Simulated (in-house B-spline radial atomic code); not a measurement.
**Sb⁴⁺: binding energies from hole states**

Wanted: ΔSCF binding energies of Sb⁴⁺.

Method: Dirac-Hartree-Fock, average of configuration, Fermi nucleus, basis-set limit. Code: in-house B-spline radial atomic code version 1.

## 1. What is computed

```
element       : antimony (Z = 51)
charge        : +4
electrons     : 47
configuration : [Kr] 4d10 5s1
Hamiltonian   : Dirac-Coulomb
nucleus       : Fermi, rms radius 4.680 fm
```

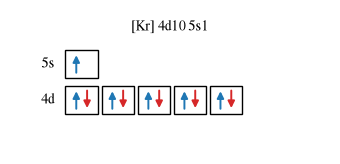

Occupation of the outer shells (arrows by Hund's rule).

The boxes draw the filling by Hund's rule, which heavy ions in jj coupling don't follow; these runs average over all states of the configuration.

The run's settings:

```ini
Z = 51
electrons = 47.0
configuration = [Kr] 4d10 5s1
hamiltonian = dirac
method = hf
spin_polarised = False
nucleus = fermi
rms_radius = 4.6802
mass_number = 121
atomic_mass = 120.903811353
speed_of_light = 137.035999084
```

From the earlier run of the reference: total energy -6477.258506 hartree. Levels, eight at most:

```
orbital  occupation  energy (eV)  <r> (bohr)
  3d3/2           4      -606.84      0.3023
  3d5/2           6      -597.00      0.3058
  4s1/2           2      -218.91      0.7936
  4p1/2           2      -172.14      0.8354
  4p3/2           4      -163.17      0.8617
  4d3/2           4      -87.225       1.000
  4d5/2           6      -85.867       1.013
  5s1/2           1      -53.587       1.994
```

## 2. The 3d5/2 hole

In configurations, a minus sign after the shell means j = l − 1/2 and a plus sign j = l + 1/2; the count of electrons follows.

Changes to the settings of step 1:

```diff
@@ -1,4 +1,4 @@
 Z = 51
-electrons = 47.0
-configuration = [Kr] 4d10 5s1
+electrons = 46.0
+configuration = 1s2 2s2 2p6 3s2 3p6 3d-4 3d+5 4s2 4p6 4d10 5s1
 hamiltonian = dirac
```

The program writes no log. Results of the run, from its result record (rounded, main fields):

```text
{
  "status": "converged",
  "iterations": 10,
  "energy [hartree]": {"total": -6455.85195338, "kinetic": 6814.82212406, "nuclear": -15546.9575362, "coulomb": 2438.96978792, "exact_exchange": -162.686329191},
  "breit [hartree]": {"gaunt": 5.267733, "retardation": -0.5394282, "frequency_dependence": -0.04774116},
  "qed [hartree]": {"self_energy": 3.583632, "uehling": -0.4742681, "wichmann_kroll": 0.01014909},
  "recoil [hartree]": 0.01994029,
  "total_with_corrections [hartree]": -6448.03193688,
  "orbitals [hartree, bohr; first row names the columns]": [
    ["name", "occ", "eps", "<r>"],
    ["1s1/2", 2.0, -1130.8666, 0.028416],
    ["2s1/2", 2.0, -178.78767, 0.12198],
    ["2p1/2", 2.0, -167.07411, 0.10333],
    ["2p3/2", 4.0, -157.70848, 0.10871],
    ["3s1/2", 2.0, -39.075036, 0.32656],
    ["3p1/2", 2.0, -34.299633, 0.31729],
    ["3p3/2", 4.0, -32.392199, 0.32823],
    ["3d3/2", 4.0, -24.168026, 0.29849],
    ["3d5/2", 5.0, -23.769276, 0.30518],
    ["4s1/2", 2.0, -9.0442206, 0.77752],
    ["4p1/2", 2.0, -7.3010428, 0.81352],
    ["4p3/2", 4.0, -6.9434266, 0.83881],
    ["4d3/2", 4.0, -4.086418, 0.94847],
    ["4d5/2", 6.0, -4.0197956, 0.95873],
    ["5s1/2", 1.0, -2.5125168, 1.8692]
  ],
  "sum_r [bohr^k]": {"-1": 304.8457, "1": 24.21558, "2": 22.63438},
  "energy_minus_base [hartree]": 21.4065522,
  "energy_minus_base_with_corrections [hartree]": 21.4009015
}
```

Run time: 1.1 s. Hardware: 1 thread, shared host.

energy_minus_base is the energy less that of the reference run.

## 3. The 4s hole

Changes to the settings of step 2:

```diff
@@ -2,3 +2,3 @@
 electrons = 46.0
-configuration = 1s2 2s2 2p6 3s2 3p6 3d-4 3d+5 4s2 4p6 4d10 5s1
+configuration = 1s2 2s2 2p6 3s2 3p6 3d10 4s1 4p6 4d10 5s1
 hamiltonian = dirac
```

Results of the run:

```text
{
  "status": "converged",
  "iterations": 14,
  "energy [hartree]": {"total": -6469.34523945, "kinetic": 6826.50927796, "nuclear": -15599.8739813, "coulomb": 2468.43955632, "exact_exchange": -164.420092419},
  "breit [hartree]": {"gaunt": 5.271089, "retardation": -0.5402459, "frequency_dependence": -0.04773966},
  "qed [hartree]": {"self_energy": 3.574232, "uehling": -0.4731015, "wichmann_kroll": 0.01012434},
  "recoil [hartree]": 0.01988696,
  "total_with_corrections [hartree]": -6461.53099449,
  "orbitals [hartree, bohr; first row names the columns]": [
    ["name", "occ", "eps", "<r>"],
    ["1s1/2", 2.0, -1129.6869, 0.028415],
    ["2s1/2", 2.0, -177.52866, 0.12204],
    ["2p1/2", 2.0, -165.78692, 0.10335],
    ["2p3/2", 4.0, -156.49151, 0.10879],
    ["3s1/2", 2.0, -38.321343, 0.32891],
    ["3p1/2", 2.0, -33.498526, 0.31958],
    ["3p3/2", 4.0, -31.732905, 0.33048],
    ["3d3/2", 4.0, -23.283233, 0.30199],
    ["3d5/2", 6.0, -22.921429, 0.30549],
    ["4s1/2", 1.0, -8.6324482, 0.76289],
    ["4p1/2", 2.0, -7.0853548, 0.82652],
    ["4p3/2", 4.0, -6.7479603, 0.85209],
    ["4d3/2", 4.0, -3.9813171, 0.96972],
    ["4d5/2", 6.0, -3.9282754, 0.98057],
    ["5s1/2", 1.0, -2.8320453, 1.8983]
  ],
  "sum_r [bohr^k]": {"-1": 305.8832, "1": 24.08751, "2": 22.7348},
  "energy_minus_base [hartree]": 7.91326608,
  "energy_minus_base_with_corrections [hartree]": 7.90184392
}
```

It took 1.5 s on 1 thread, shared host.

## 4. The 4p1/2 hole

Changes to the settings of step 3:

```diff
@@ -2,3 +2,3 @@
 electrons = 46.0
-configuration = 1s2 2s2 2p6 3s2 3p6 3d10 4s1 4p6 4d10 5s1
+configuration = 1s2 2s2 2p6 3s2 3p6 3d10 4s2 4p-1 4p+4 4d10 5s1
 hamiltonian = dirac
```

Results of the run:

```text
{
  "status": "converged",
  "iterations": 10,
  "energy [hartree]": {"total": -6471.04156558, "kinetic": 6828.42234631, "nuclear": -15604.2219845, "coulomb": 2469.45407551, "exact_exchange": -164.69600286},
  "breit [hartree]": {"gaunt": 5.265985, "retardation": -0.5392963, "frequency_dependence": -0.04771513},
  "qed [hartree]": {"self_energy": 3.581943, "uehling": -0.4740232, "wichmann_kroll": 0.01014372},
  "recoil [hartree]": 0.01993622,
  "total_with_corrections [hartree]": -6463.22459284,
  "orbitals [hartree, bohr; first row names the columns]": [
    ["name", "occ", "eps", "<r>"],
    ["1s1/2", 2.0, -1129.6762, 0.028414],
    ["2s1/2", 2.0, -177.51917, 0.12203],
    ["2p1/2", 2.0, -165.74599, 0.10337],
    ["2p3/2", 4.0, -156.47344, 0.10878],
    ["3s1/2", 2.0, -38.320352, 0.32843],
    ["3p1/2", 2.0, -33.440531, 0.3201],
    ["3p3/2", 4.0, -31.711837, 0.3305],
    ["3d3/2", 4.0, -23.245159, 0.302],
    ["3d5/2", 6.0, -22.895284, 0.30554],
    ["4s1/2", 2.0, -8.8046071, 0.78738],
    ["4p1/2", 1.0, -7.1969662, 0.82454],
    ["4p3/2", 4.0, -6.8030257, 0.85084],
    ["4d3/2", 4.0, -3.9095697, 0.97607],
    ["4d5/2", 6.0, -3.9387701, 0.97996],
    ["5s1/2", 1.0, -2.4962823, 1.8814]
  ],
  "sum_r [bohr^k]": {"-1": 305.9685, "1": 24.07103, "2": 22.72028},
  "energy_minus_base [hartree]": 6.21693995,
  "energy_minus_base_with_corrections [hartree]": 6.20824557
}
```

It took 1.1 s on 1 thread, shared host.

## 5. The 4p3/2 hole

Changes to the settings of step 4:

```diff
@@ -2,3 +2,3 @@
 electrons = 46.0
-configuration = 1s2 2s2 2p6 3s2 3p6 3d10 4s2 4p-1 4p+4 4d10 5s1
+configuration = 1s2 2s2 2p6 3s2 3p6 3d10 4s2 4p-2 4p+3 4d10 5s1
 hamiltonian = dirac
```

Results of the run:

```text
{
  "status": "converged",
  "iterations": 10,
  "energy [hartree]": {"total": -6471.36355595, "kinetic": 6829.45235314, "nuclear": -15606.3323317, "coulomb": 2470.24685066, "exact_exchange": -164.730428018},
  "breit [hartree]": {"gaunt": 5.270349, "retardation": -0.5393017, "frequency_dependence": -0.04735468},
  "qed [hartree]": {"self_energy": 3.581366, "uehling": -0.47405, "wichmann_kroll": 0.01014435},
  "recoil [hartree]": 0.01992874,
  "total_with_corrections [hartree]": -6463.54247434,
  "orbitals [hartree, bohr; first row names the columns]": [
    ["name", "occ", "eps", "<r>"],
    ["1s1/2", 2.0, -1129.641, 0.028414],
    ["2s1/2", 2.0, -177.49508, 0.12203],
    ["2p1/2", 2.0, -165.74455, 0.10335],
    ["2p3/2", 4.0, -156.43766, 0.10879],
    ["3s1/2", 2.0, -38.298741, 0.32846],
    ["3p1/2", 2.0, -33.456191, 0.3196],
    ["3p3/2", 4.0, -31.67302, 0.33099],
    ["3d3/2", 4.0, -23.23466, 0.30206],
    ["3d5/2", 6.0, -22.867316, 0.30556],
    ["4s1/2", 2.0, -8.7964404, 0.78743],
    ["4p1/2", 2.0, -7.1318846, 0.82603],
    ["4p3/2", 3.0, -6.8120226, 0.85065],
    ["4d3/2", 4.0, -3.9762934, 0.97085],
    ["4d5/2", 6.0, -3.8829644, 0.98494],
    ["5s1/2", 1.0, -2.4950721, 1.8824]
  ],
  "sum_r [bohr^k]": {"-1": 306.0099, "1": 24.05864, "2": 22.70292},
  "energy_minus_base [hartree]": 5.89494958,
  "energy_minus_base_with_corrections [hartree]": 5.89036407
}
```

Run time: 1.1 s. Hardware: 1 thread, shared host.

## 6. The 4d3/2 hole

Changes to the settings of step 5:

```diff
@@ -2,3 +2,3 @@
 electrons = 46.0
-configuration = 1s2 2s2 2p6 3s2 3p6 3d10 4s2 4p-2 4p+3 4d10 5s1
+configuration = 1s2 2s2 2p6 3s2 3p6 3d10 4s2 4p6 4d-3 4d+6 5s1
 hamiltonian = dirac
```

Results of the run:

```text
{
  "status": "converged",
  "iterations": 10,
  "energy [hartree]": {"total": -6474.13126889, "kinetic": 6832.27550298, "nuclear": -15614.8488655, "coulomb": 2473.73865028, "exact_exchange": -165.296556618},
  "breit [hartree]": {"gaunt": 5.27564, "retardation": -0.5405128, "frequency_dependence": -0.04767721},
  "qed [hartree]": {"self_energy": 3.581921, "uehling": -0.4740313, "wichmann_kroll": 0.01014401},
  "recoil [hartree]": 0.01992949,
  "total_with_corrections [hartree]": -6466.30585531,
  "orbitals [hartree, bohr; first row names the columns]": [
    ["name", "occ", "eps", "<r>"],
    ["1s1/2", 2.0, -1129.4913, 0.028415],
    ["2s1/2", 2.0, -177.40102, 0.12203],
    ["2p1/2", 2.0, -165.6299, 0.10335],
    ["2p3/2", 4.0, -156.34931, 0.10879],
    ["3s1/2", 2.0, -38.219804, 0.32847],
    ["3p1/2", 2.0, -33.366414, 0.31962],
    ["3p3/2", 4.0, -31.606148, 0.33057],
    ["3d3/2", 4.0, -23.129693, 0.30259],
    ["3d5/2", 6.0, -22.789997, 0.30562],
    ["4s1/2", 2.0, -8.81295, 0.78842],
    ["4p1/2", 2.0, -7.0251415, 0.8275],
    ["4p3/2", 4.0, -6.7602396, 0.853],
    ["4d3/2", 3.0, -3.9378494, 0.97479],
    ["4d5/2", 6.0, -3.8956034, 0.98559],
    ["5s1/2", 1.0, -2.4874934, 1.8873]
  ],
  "sum_r [bohr^k]": {"-1": 306.1769, "1": 23.97437, "2": 22.51448},
  "energy_minus_base [hartree]": 3.12723664,
  "energy_minus_base_with_corrections [hartree]": 3.12698311
}
```

Run time: 1.1 s. Hardware: 1 thread, shared host.

## 7. The 4d5/2 hole

Changes to the settings of step 6:

```diff
@@ -2,3 +2,3 @@
 electrons = 46.0
-configuration = 1s2 2s2 2p6 3s2 3p6 3d10 4s2 4p6 4d-3 4d+6 5s1
+configuration = 1s2 2s2 2p6 3s2 3p6 3d10 4s2 4p6 4d-4 4d+5 5s1
 hamiltonian = dirac
```

Results of the run:

```text
{
  "status": "converged",
  "iterations": 10,
  "energy [hartree]": {"total": -6474.17849574, "kinetic": 6832.41558773, "nuclear": -15615.2713872, "coulomb": 2473.98474975, "exact_exchange": -165.307445987},
  "breit [hartree]": {"gaunt": 5.277065, "retardation": -0.5405107, "frequency_dependence": -0.04765508},
  "qed [hartree]": {"self_energy": 3.58177, "uehling": -0.4740298, "wichmann_kroll": 0.01014398},
  "recoil [hartree]": 0.01992942,
  "total_with_corrections [hartree]": -6466.35178314,
  "orbitals [hartree, bohr; first row names the columns]": [
    ["name", "occ", "eps", "<r>"],
    ["1s1/2", 2.0, -1129.4827, 0.028415],
    ["2s1/2", 2.0, -177.39344, 0.12203],
    ["2p1/2", 2.0, -165.6362, 0.10336],
    ["2p3/2", 4.0, -156.33396, 0.10879],
    ["3s1/2", 2.0, -38.213737, 0.32847],
    ["3p1/2", 2.0, -33.365586, 0.31965],
    ["3p3/2", 4.0, -31.59755, 0.33056],
    ["3d3/2", 4.0, -23.145493, 0.30212],
    ["3d5/2", 6.0, -22.769475, 0.30606],
    ["4s1/2", 2.0, -8.8094623, 0.78851],
    ["4p1/2", 2.0, -7.1004507, 0.82788],
    ["4p3/2", 4.0, -6.7179546, 0.85313],
    ["4d3/2", 4.0, -3.945036, 0.97506],
    ["4d5/2", 5.0, -3.8868645, 0.98588],
    ["5s1/2", 1.0, -2.4868019, 1.8878]
  ],
  "sum_r [bohr^k]": {"-1": 306.1851, "1": 23.96878, "2": 22.50253},
  "energy_minus_base [hartree]": 3.08000979,
  "energy_minus_base_with_corrections [hartree]": 3.08105527
}
```

Run time: 1.1 s. Hardware: 1 thread, shared host.

## 8. The 5s hole

Changes to the settings of step 7:

```diff
@@ -2,3 +2,3 @@
 electrons = 46.0
-configuration = 1s2 2s2 2p6 3s2 3p6 3d10 4s2 4p6 4d-4 4d+5 5s1
+configuration = 1s2 2s2 2p6 3s2 3p6 3d10 4s2 4p6 4d10
 hamiltonian = dirac
```

Results of the run:

```text
{
  "status": "converged",
  "iterations": 9,
  "energy [hartree]": {"total": -6475.29444389, "kinetic": 6833.23731193, "nuclear": -15630.0012596, "coulomb": 2488.01791323, "exact_exchange": -166.548409407},
  "breit [hartree]": {"gaunt": 5.275542, "retardation": -0.540462, "frequency_dependence": -0.04765301},
  "qed [hartree]": {"self_energy": 3.580191, "uehling": -0.4738357, "wichmann_kroll": 0.01013986},
  "recoil [hartree]": 0.01992105,
  "total_with_corrections [hartree]": -6467.47060118,
  "orbitals [hartree, bohr; first row names the columns]": [
    ["name", "occ", "eps", "<r>"],
    ["1s1/2", 2.0, -1129.1707, 0.028415],
    ["2s1/2", 2.0, -177.06235, 0.12204],
    ["2p1/2", 2.0, -165.30367, 0.10336],
    ["2p3/2", 4.0, -156.00965, 0.10879],
    ["3s1/2", 2.0, -37.894106, 0.32858],
    ["3p1/2", 2.0, -33.047559, 0.31972],
    ["3p3/2", 4.0, -31.283376, 0.33066],
    ["3d3/2", 4.0, -22.823901, 0.30226],
    ["3d5/2", 6.0, -22.462503, 0.30577],
    ["4s1/2", 2.0, -8.5501836, 0.79364],
    ["4p1/2", 2.0, -6.8382639, 0.83387],
    ["4p3/2", 4.0, -6.507896, 0.85972],
    ["4d3/2", 4.0, -3.7119262, 0.99286],
    ["4d5/2", 6.0, -3.6615612, 1.0045]
  ],
  "sum_r [bohr^k]": {"-1": 306.474, "1": 23.29776, "2": 20.20695},
  "energy_minus_base [hartree]": 1.96406164,
  "energy_minus_base_with_corrections [hartree]": 1.96223723
}
```

Wall time 1 s (1 thread, shared host).

## 9. Binding energies

| hole | ΔSCF (eV) | with Breit, QED, recoil (eV) | −ε of the parent (eV) | −ε less ΔSCF (eV) |
| --- | --- | --- | --- | --- |
| 3d5/2 | 582.50 | 582.35 | 597.00 | 14.50 |
| 4s | 215.33 | 215.02 | 218.91 | 3.58 |
| 4p1/2 | 169.17 | 168.93 | 172.14 | 2.97 |
| 4p3/2 | 160.41 | 160.28 | 163.17 | 2.76 |
| 4d3/2 | 85.096 | 85.090 | 87.225 | 2.13 |
| 4d5/2 | 83.811 | 83.840 | 85.867 | 2.06 |
| 5s | 53.445 | 53.395 | 53.587 | 0.14 |

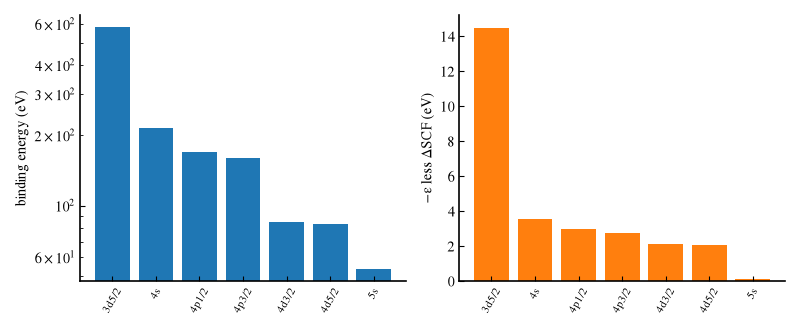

Binding energies (left) and their distance from the parent's orbital energies (right).

**Reading.** Relaxation of the remaining electrons brings each binding energy under −ε, by 14.5 eV for 3d5/2 and 0.14 eV for 5s. Two partly filled shells share a symmetry and can mix in the average, which may lower the energy, in these hole states: 4s. Values are for the free ion, measured from the vacuum level.
